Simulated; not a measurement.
# MgV₂O₄: crystal structure

MgV₂O₄ (space group I4₁/amd, No. 141), with a = 5.859 Å and c = 8.499 Å. This is the relaxed structure, by PBE with D3(BJ) dispersion.

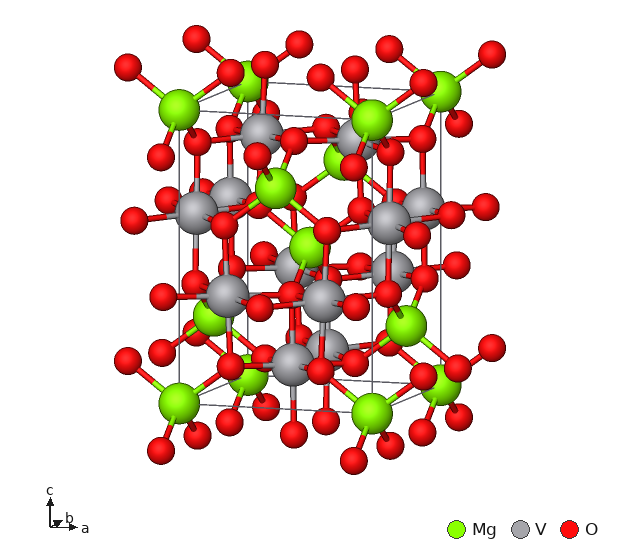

The frame is the conventional cell. Atoms beyond the cell are drawn where they complete the neighbours of those inside.

**By how many O atoms is Mg surrounded, and in which shape?** Four O, at the corners of a tetrahedron, 1.94 Å away.

**How many O atoms surround each V, and how are they arranged?** Six O, at the corners of an octahedron, 2.01–2.04 Å away.

**And seen from O: to which atoms is it bound?** To one Mg and three V.

Measured cost: 3.1 min on 4 threads of Arm Neoverse V2, shared host (cell relaxation, PBE+D3(BJ), spin-polarised, MgV2O4, 14 atoms, k-mesh 6×6×6, cutoff 420 eV).
